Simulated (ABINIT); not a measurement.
# Completion of the band sum in GW: LiBr (P6_3mc), part 2 of 2

Wanted: gap and time of LiBr (P6_3mc) with truncated and completed band sums.

ABINIT 10.8.3; LDA and many-body steps on it, plane waves. Known limits of the many-body steps: not at the basis limit; no spin-orbit coupling; coarse k mesh.

So far. Step 3 (Screening, 3×3×2 mesh, 85 bands, screening to 122.5 eV): Local fields lower ε∞ by 16 %. On a Γ-centred mesh this coarse the value itself is usually too large, while a short band sum pulls it down. Step 4 (85 bands): The gap on the mesh goes from 4.63 eV to 7.07 eV, a correction of +2.44 eV.

### Step 6. 18 bands

This step: G0W0 on LDA, plane waves, norm-conserving pseudopotentials.

The input, run.abi:

```
acell 3*1.0 Angstrom
rprim 
  4.139870978409 -0.000000000002 0.000000000000
  -2.069935489203 3.585233435693 0.000000000000
  0.000000000000 0.000000000000 6.693291490000
ntypat 2
znucl 3 35
natom 4
typat 1 1 2 2
xred 
  0.666666666667 0.333333333333 0.876875240000
  0.333333333333 0.666666666667 0.376875240000
  0.666666666667 0.333333333333 0.498122760000
  0.333333333333 0.666666666667 0.998122760000
pp_dirpath "pseudos"
pseudos "Li.upf, Br.upf"
ecut 33
ngkpt 3 3 2
nshiftk 1
shiftk 0 0 0
kptopt 1
chksymbreak 0
istwfk *1
occopt 1
irdwfk 1
optdriver 4
nband 18
gwcalctyp 0
ecutsigx 33
symsigma 1
nkptgw 1
kptgw 
  0.0000000000 0.0000000000 0.0000000000
bdgw 
  8 12
ecuteps 4.5
irdscr 1
ppmodel 1
indata_prefix "in"
outdata_prefix "out"
tmpdata_prefix "tmp"
```

The run is started by

```bash
> OMP_NUM_THREADS=1 mpirun -n 4 abinit run.abi > log
```

Numbers of over 12 decimals in the logs are rounded to 6 here.

The program printed:

```text
.Version 10.8.3 of ABINIT. v10.8.2 released Aug 2026.

 Symmetries : space group P6_3 m c (#186); Bravais hP (primitive hexag.)
[... echo of the input left out ...]
== DATASET  1 ==================================================================
-   mpi_nproc: 4, omp_nthreads: 1 (-1 if OMP is not activated)

--- !DatasetInfo
iteration_state: {dtset: 1, }
dimensions: {natom: 4, nkpt: 6, mband: 18, nsppol: 1, nspinor: 1, nspden: 1, mpw: 6102, }
cutoff_energies: {ecut:  33.0, pawecutdg:  -1.0, }
electrons: {nelect:   2.00000000E+01, charge:   0.00000000E+00, occopt:   1.00000000E+00, tsmear:   1.00000000E-02, }

 SIGMA: Calculation of the GW corrections

 Based on a program developped by R.W. Godby, V. Olevano, G. Onida, and L. Reining.
 Incorporated in ABINIT by V. Olevano, G.-M. Rignanese, and M. Torrent.
.Using double precision arithmetic ; gwpc =  8

[... cell and pseudopotentials left out ...]
--------------------------------------------------------------------------------

 ==== K-mesh for the wavefunctions ====
 Number of points in the irreducible wedge :     6
[... list of points left out ...]
 Together with 12 symmetry operations and time-reversal symmetry
 yields    18 points in the full Brillouin Zone.

 ==== Q-mesh for screening function ====
 Number of points in the irreducible wedge :     6
[... list of points left out ...]
 Together with 12 symmetry operations and time-reversal symmetry
 yields    18 points in the full Brillouin Zone.

 vcoul_init : cutoff-mode = AUXILIARY_FUNCTION
 q-points for optical limit:   1
     1)      0.000010    0.000020    0.000030
 setmesh: FFT mesh size selected  =    36x   36x   72
          total number of points  =        93312

 Number of electrons calculated from density =   20.0000; Expected =   20.0000
[...]
number of q-points in IBZ                           6
 number of symmetry operations                      12
 number of k-points in BZ                           18
 number of q-points in BZ                           18
 number of frequencies for dSigma/dE                 9
 frequency step for dSigma/dE [eV]                0.25
 number of omega for Sigma on real axis              0
 max omega for Sigma on real axis  [eV]           0.00
 zcut for avoiding poles [eV]                     0.10

 EPSILON^-1 parameters (SCR file):
 dimension of the eps^-1 matrix on file            313
 dimension of the eps^-1 matrix used               313
 number of plane-waves for wavefunctions          6039
 number of bands                                    18
 number of q-points in IBZ                           6
 number of frequencies                               2
 number of real frequencies                          1
 number of imag frequencies                          1

 matrix elements of self-energy operator (all in [eV])

 Perturbative Calculation

--- !SelfEnergy_ee
iteration_state: {dtset: 1, }
kpoint     : [   0.000,    0.000,    0.000, ]
spin       : 1
KS_gap     :    4.634
QP_gap     :    7.404
Delta_QP_KS:    2.770
data: !SigmaeeData |
     Band     E0 <VxcDFT>   SigX SigC(E0)      Z dSigC/dE  Sig(E)    E-E0       E
        8  -1.089 -12.919 -16.584   2.709   0.828  -0.208 -13.710  -0.791  -1.880
        9  -1.089 -12.919 -16.584   2.709   0.828  -0.208 -13.710  -0.791  -1.880
       10  -1.047 -12.934 -16.521   2.682   0.828  -0.208 -13.684  -0.750  -1.797
       11   3.587  -7.533  -3.325  -1.875   0.866  -0.155  -5.513   2.020   5.607
       12   5.619  -8.015  -3.455  -1.754   0.869  -0.151  -5.576   2.439   8.058

== END DATASET(S) ==============================================================
================================================================================

 -outvars: echo values of variables after computation  --------
           etotal      0.0000000000E+00
            nband          18
             nkpt           6
          spgroup         186
 [... the other variables as echoed above ...]

 Calculation completed.
```

It took 4.7 s on 4 MPI ranks of Arm Neoverse N1, shared host; peak memory 0.6 GiB.

Numbers from this step:

```yaml
g0w0_gap_on_the_points_computed: 7.404 eV
starting_gap_on_the_mesh: 4.634 eV
k_of_the_valence_top: 0, 0, 0
k_of_the_conduction_bottom: 0, 0, 0
z_at_the_valence_top: 0.828
z_at_the_conduction_bottom: 0.866
least_direct_g0w0_gap_on_the_computed_points: 7.404 eV
```

Against G0W0 in ABINIT (3×3×2 mesh, 85 bands, screening to 122.5 eV, Godby-Needs plasmon pole), the gap moves by +0.332 eV.

### Step 7. Screening, 3×3×2 mesh, 18 bands, screening to 122.5 eV

This step: RPA screening on LDA, plane waves, norm-conserving pseudopotentials.

run.abi: that of step 6 with these lines changed.

```diff
@@ -25,15 +25,10 @@
 irdwfk 1
-optdriver 4
+optdriver 3
 nband 18
-gwcalctyp 0
-ecutsigx 33
-symsigma 1
-nkptgw 1
-kptgw 
-  0.0000000000 0.0000000000 0.0000000000
-bdgw 
-  8 12
 ecuteps 4.5
-irdscr 1
-ppmodel 1
+inclvkb 2
+awtr 1
+symchi 1
+gwcomp 1
+gwencomp 3
 indata_prefix "in"
```

The program printed:

```text
.Version 10.8.3 of ABINIT. v10.8.2 released Aug 2026.

 Symmetries : space group P6_3 m c (#186); Bravais hP (primitive hexag.)
[... echo of the input left out ...]
== DATASET  1 ==================================================================
-   mpi_nproc: 4, omp_nthreads: 1 (-1 if OMP is not activated)

--- !DatasetInfo
iteration_state: {dtset: 1, }
dimensions: {natom: 4, nkpt: 6, mband: 18, nsppol: 1, nspinor: 1, nspden: 1, mpw: 6102, }
cutoff_energies: {ecut:  33.0, pawecutdg:  -1.0, }
[...]
--------------------------------------------------------------------------------
[... chi0 elements left out ...]
 For q-point:  0.000010 0.000020 0.000030
  dielectric constant =   2.7474
  dielectric constant without local fields =   3.0460

  Average fulfillment of the sum rule on Im[epsilon] for q-point    1 :    256.57  [%]
[... wings left out ...]
  q-point number  2        q = ( 0.333333, 0.000000, 0.000000) [r.l.u.]
--------------------------------------------------------------------------------
[... chi0 elements left out ...]
  Average fulfillment of the sum rule on Im[epsilon] for q-point    2 :    270.18  [%]

 [... 4 further q-points ...]
```

Elapsed: 11 s, on 4 MPI ranks; peak memory 0.55 GiB.

This step gave:

| Item | Value |
| --- | --- |
| ε∞ with local fields, on this mesh, along the program's q direction | 2.747 |
| the same without local fields | 3.046 |
| plasma frequency | 16.66 eV |
| plane waves in the screening matrix | 313 |

### Step 8. 18 bands, completed

This step: G0W0 on LDA, plane waves, norm-conserving pseudopotentials.

run.abi: that of step 7 with these lines changed.

```diff
@@ -25,8 +25,15 @@
 irdwfk 1
-optdriver 3
+optdriver 4
 nband 18
+gwcalctyp 0
+ecutsigx 33
+symsigma 1
+nkptgw 1
+kptgw 
+  0.0000000000 0.0000000000 0.0000000000
+bdgw 
+  8 12
 ecuteps 4.5
-inclvkb 2
-awtr 1
-symchi 1
+irdscr 1
+ppmodel 1
 gwcomp 1
```

The program printed:

```text
.Version 10.8.3 of ABINIT. v10.8.2 released Aug 2026.

 Symmetries : space group P6_3 m c (#186); Bravais hP (primitive hexag.)
[... echo of the input left out ...]
== DATASET  1 ==================================================================
-   mpi_nproc: 4, omp_nthreads: 1 (-1 if OMP is not activated)

--- !DatasetInfo
iteration_state: {dtset: 1, }
dimensions: {natom: 4, nkpt: 6, mband: 18, nsppol: 1, nspinor: 1, nspden: 1, mpw: 6102, }
cutoff_energies: {ecut:  33.0, pawecutdg:  -1.0, }
[...]
10  -1.047 -12.934 -16.521   2.275   0.834  -0.199 -14.028  -1.094  -2.141
       11   3.587  -7.533  -3.325  -2.232   0.867  -0.153  -5.819   1.714   5.301
       12   5.619  -8.015  -3.455  -2.178   0.871  -0.148  -5.940   2.075   7.694

== END DATASET(S) ==============================================================
================================================================================

 -outvars: echo values of variables after computation  --------
           etotal      0.0000000000E+00
            nband          18
             nkpt           6
          spgroup         186
 [... the other variables as echoed above ...]

 Calculation completed.
```

Run time: 4.8 s. Hardware: 4 MPI ranks; peak memory 0.6 GiB; 19 s of CPU time.

This step gave:

```yaml
g0w0_gap_on_the_points_computed: 7.442 eV
starting_gap_on_the_mesh: 4.634 eV
k_of_the_valence_top: 0, 0, 0
k_of_the_conduction_bottom: 0, 0, 0
least_direct_g0w0_gap_on_the_computed_points: 7.442 eV
```

Against G0W0 in ABINIT (3×3×2 mesh, 85 bands, screening to 122.5 eV, Godby-Needs plasmon pole), the gap moves by +0.370 eV.

### Step 9. Screening, 3×3×2 mesh, 36 bands, screening to 122.5 eV

This step: RPA screening on LDA, plane waves, norm-conserving pseudopotentials.

run.abi: that of step 8 with these lines changed.

```diff
@@ -25,17 +25,8 @@
 irdwfk 1
-optdriver 4
-nband 18
-gwcalctyp 0
-ecutsigx 33
-symsigma 1
-nkptgw 1
-kptgw 
-  0.0000000000 0.0000000000 0.0000000000
-bdgw 
-  8 12
+optdriver 3
+nband 36
 ecuteps 4.5
-irdscr 1
-ppmodel 1
-gwcomp 1
-gwencomp 3
+inclvkb 2
+awtr 1
+symchi 1
 indata_prefix "in"
```

The program printed:

```text
.Version 10.8.3 of ABINIT. v10.8.2 released Aug 2026.

 Symmetries : space group P6_3 m c (#186); Bravais hP (primitive hexag.)
[... echo of the input left out ...]
== DATASET  1 ==================================================================
-   mpi_nproc: 4, omp_nthreads: 1 (-1 if OMP is not activated)

--- !DatasetInfo
iteration_state: {dtset: 1, }
dimensions: {natom: 4, nkpt: 6, mband: 36, nsppol: 1, nspinor: 1, nspden: 1, mpw: 6102, }
cutoff_energies: {ecut:  33.0, pawecutdg:  -1.0, }
[...]
--------------------------------------------------------------------------------
[... chi0 elements left out ...]
 For q-point:  0.000010 0.000020 0.000030
  dielectric constant =   2.8028
  dielectric constant without local fields =   3.3455

  Average fulfillment of the sum rule on Im[epsilon] for q-point    1 :     46.05  [%]
[... wings left out ...]
  q-point number  2        q = ( 0.333333, 0.000000, 0.000000) [r.l.u.]
--------------------------------------------------------------------------------
[... chi0 elements left out ...]
  Average fulfillment of the sum rule on Im[epsilon] for q-point    2 :     57.07  [%]

 [... 4 further q-points ...]
```

It took 9.7 s on 4 MPI ranks; peak memory 0.62 GiB.

This step gave:

```yaml
eps_infinity_with_local_fields_on_this_mesh_along_the_program_s_q_direction: 2.803
the_same_without_local_fields: 3.345
plasma_frequency: 16.66 eV
plane_waves_in_the_screening_matrix: 313
```

### Step 10. 36 bands

This step: G0W0 on LDA, plane waves, norm-conserving pseudopotentials.

run.abi: that of step 9 with these lines changed.

```diff
@@ -25,8 +25,15 @@
 irdwfk 1
-optdriver 3
+optdriver 4
 nband 36
+gwcalctyp 0
+ecutsigx 33
+symsigma 1
+nkptgw 1
+kptgw 
+  0.0000000000 0.0000000000 0.0000000000
+bdgw 
+  8 12
 ecuteps 4.5
-inclvkb 2
-awtr 1
-symchi 1
+irdscr 1
+ppmodel 1
 indata_prefix "in"
```

The program printed:

```text
.Version 10.8.3 of ABINIT. v10.8.2 released Aug 2026.

 Symmetries : space group P6_3 m c (#186); Bravais hP (primitive hexag.)
[... echo of the input left out ...]
== DATASET  1 ==================================================================
-   mpi_nproc: 4, omp_nthreads: 1 (-1 if OMP is not activated)

--- !DatasetInfo
iteration_state: {dtset: 1, }
dimensions: {natom: 4, nkpt: 6, mband: 36, nsppol: 1, nspinor: 1, nspden: 1, mpw: 6102, }
cutoff_energies: {ecut:  33.0, pawecutdg:  -1.0, }
[...]
10  -1.047 -12.934 -16.521   2.508   0.820  -0.220 -13.818  -0.884  -1.932
       11   3.587  -7.533  -3.325  -2.498   0.858  -0.166  -6.066   1.467   5.053
       12   5.619  -8.015  -3.455  -2.523   0.854  -0.171  -6.275   1.740   7.360

== END DATASET(S) ==============================================================
================================================================================

 -outvars: echo values of variables after computation  --------
           etotal      0.0000000000E+00
            nband          36
             nkpt           6
          spgroup         186
 [... the other variables as echoed above ...]

 Calculation completed.
```

Run time: 5.6 s. Hardware: 4 MPI ranks; peak memory 0.62 GiB.

Numbers from this step:

| Quantity | Value |
| --- | --- |
| G0W0 gap on the points computed | 6.985 eV |
| starting gap on the mesh | 4.634 eV |
| k of the valence top | 0, 0, 0 |
| k of the conduction bottom | 0, 0, 0 |
| least direct G0W0 gap on the computed points | 6.985 eV |

Against G0W0 in ABINIT (3×3×2 mesh, 85 bands, screening to 122.5 eV, Godby-Needs plasmon pole), the gap moves by −0.087 eV.

### Step 11. Screening, 3×3×2 mesh, 36 bands, screening to 122.5 eV

This step: RPA screening on LDA, plane waves, norm-conserving pseudopotentials.

run.abi: that of step 10 with these lines changed.

```diff
@@ -25,15 +25,10 @@
 irdwfk 1
-optdriver 4
+optdriver 3
 nband 36
-gwcalctyp 0
-ecutsigx 33
-symsigma 1
-nkptgw 1
-kptgw 
-  0.0000000000 0.0000000000 0.0000000000
-bdgw 
-  8 12
 ecuteps 4.5
-irdscr 1
-ppmodel 1
+inclvkb 2
+awtr 1
+symchi 1
+gwcomp 1
+gwencomp 2
 indata_prefix "in"
```

The program printed:

```text
.Version 10.8.3 of ABINIT. v10.8.2 released Aug 2026.

 Symmetries : space group P6_3 m c (#186); Bravais hP (primitive hexag.)
[... echo of the input left out ...]
== DATASET  1 ==================================================================
-   mpi_nproc: 4, omp_nthreads: 1 (-1 if OMP is not activated)

--- !DatasetInfo
iteration_state: {dtset: 1, }
dimensions: {natom: 4, nkpt: 6, mband: 36, nsppol: 1, nspinor: 1, nspden: 1, mpw: 6102, }
cutoff_energies: {ecut:  33.0, pawecutdg:  -1.0, }
[...]
--------------------------------------------------------------------------------
[... chi0 elements left out ...]
 For q-point:  0.000010 0.000020 0.000030
  dielectric constant =   2.8194
  dielectric constant without local fields =   3.3455

  Average fulfillment of the sum rule on Im[epsilon] for q-point    1 :    138.06  [%]
[... wings left out ...]
  q-point number  2        q = ( 0.333333, 0.000000, 0.000000) [r.l.u.]
--------------------------------------------------------------------------------
[... chi0 elements left out ...]
  Average fulfillment of the sum rule on Im[epsilon] for q-point    2 :    132.06  [%]

 [... 4 further q-points ...]
```

The job ended after 15 s (4 MPI ranks; peak memory 0.71 GiB; 59 s of CPU time).

This step gave:

```yaml
eps_infinity_with_local_fields_on_this_mesh_along_the_program_s_q_direction: 2.819
the_same_without_local_fields: 3.345
plasma_frequency: 16.66 eV
plane_waves_in_the_screening_matrix: 313
```

### Step 12. 36 bands, completed

This step: G0W0 on LDA, plane waves, norm-conserving pseudopotentials.

run.abi: that of step 11 with these lines changed.

```diff
@@ -25,8 +25,15 @@
 irdwfk 1
-optdriver 3
+optdriver 4
 nband 36
+gwcalctyp 0
+ecutsigx 33
+symsigma 1
+nkptgw 1
+kptgw 
+  0.0000000000 0.0000000000 0.0000000000
+bdgw 
+  8 12
 ecuteps 4.5
-inclvkb 2
-awtr 1
-symchi 1
+irdscr 1
+ppmodel 1
 gwcomp 1
```

The program printed:

```text
.Version 10.8.3 of ABINIT. v10.8.2 released Aug 2026.

 Symmetries : space group P6_3 m c (#186); Bravais hP (primitive hexag.)
[... echo of the input left out ...]
== DATASET  1 ==================================================================
-   mpi_nproc: 4, omp_nthreads: 1 (-1 if OMP is not activated)

--- !DatasetInfo
iteration_state: {dtset: 1, }
dimensions: {natom: 4, nkpt: 6, mband: 36, nsppol: 1, nspinor: 1, nspden: 1, mpw: 6102, }
cutoff_energies: {ecut:  33.0, pawecutdg:  -1.0, }
[...]
10  -1.047 -12.934 -16.521   1.873   0.820  -0.219 -14.340  -1.406  -2.454
       11   3.587  -7.533  -3.325  -2.837   0.857  -0.167  -6.358   1.175   4.762
       12   5.619  -8.015  -3.455  -2.943   0.854  -0.172  -6.635   1.380   6.999

== END DATASET(S) ==============================================================
================================================================================

 -outvars: echo values of variables after computation  --------
           etotal      0.0000000000E+00
            nband          36
             nkpt           6
          spgroup         186
 [... the other variables as echoed above ...]

 Calculation completed.
```

The job ended after 5.8 s (4 MPI ranks; peak memory 0.62 GiB).

Numbers from this step:

- G0W0 gap on the points computed: 7.216 eV
- starting gap on the mesh: 4.634 eV
- k of the valence top: 0, 0, 0
- k of the conduction bottom: 0, 0, 0
- least direct G0W0 gap on the computed points: 7.216 eV

Against G0W0 in ABINIT (3×3×2 mesh, 85 bands, screening to 122.5 eV, Godby-Needs plasmon pole), the gap moves by +0.144 eV.

### Step 13. Side by side

Times are wall times on 4 MPI ranks of Arm Neoverse N1, shared host, good to a factor of about two. A run's time includes the screening step that it read.

```csv
run,mesh,bands,screening cutoff (eV),DFT gap (eV),gap on the mesh (eV),direct (eV),ε∞ used,time
85 bands,3×3×2,85,122.5,4.634,7.072,7.072,2.81,30 s
18 bands,3×3×2,18,122.5,4.634,7.404,7.404,2.72,10 s
"18 bands, completed",3×3×2,18,122.5,4.634,7.442,7.442,2.75,16 s
36 bands,3×3×2,36,122.5,4.634,6.985,6.985,2.80,15 s
"36 bands, completed",3×3×2,36,122.5,4.634,7.216,7.216,2.82,21 s
```

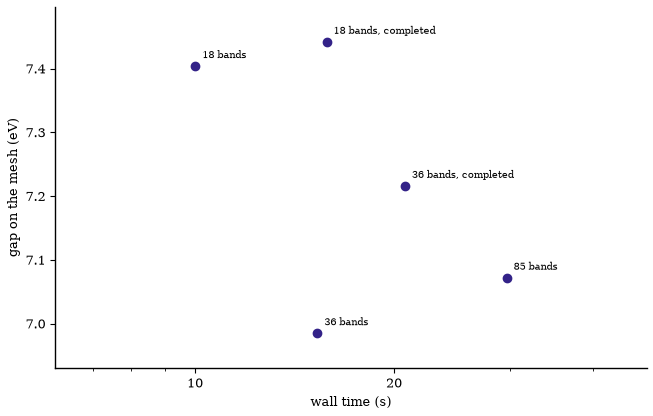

Result against wall time.

### Step 14. What came out

| Property | Result |
| --- | --- |
| 85 bands | 7.072 eV |
| 18 bands | 7.404 eV |
| 18 bands, completed | 7.442 eV |
| 36 bands | 6.985 eV |
| 36 bands, completed | 7.216 eV |

In words: 18 bands: +0.332 eV against 85 bands. 18 bands, completed: +0.370 eV against 85 bands. 36 bands: −0.087 eV against 85 bands. 36 bands, completed: +0.144 eV against 85 bands. The row with most bands is itself short of the limit, so it is no exact reference, and agreement of a truncated run with it can be a cancellation between the edges. In the G0W0 runs levels were corrected at 1 k point alone, so a gap called «on the mesh» is the least over those, and an edge elsewhere would be missed. The 3×3×2 mesh is coarse for this cell, which bears on the long-range parts of exchange and screening. The many-body steps are scalar-relativistic: spin-orbit coupling is not in them.

[Paths, hosts, dates, memory and timing lines, banners, echoed tables and standing remarks are left out of the program output.]

[Logs are printed without paths, hosts, clocks, repeated set-up lines and the standing remarks that a program may print on its own settings, such as how far it seeks lower states.]

[Runs of the session that timed out or met a known fault of the program may be left out.]

[Hosts, paths, dates, database ids (printed as entryN), source tags and the programs' standing remarks are cut or masked in the printed files.]

[G0W0 gaps are taken among the corrected bands and points alone; a level outside them can change the order at an edge.]

[Where the unnamed code stands beside ABINIT at settings called matched, ABINIT's density can come from a denser mesh and the files from another edition; pairs whose starting gaps differed by over 0.03 eV were left out, so agreement reads better than it is.]
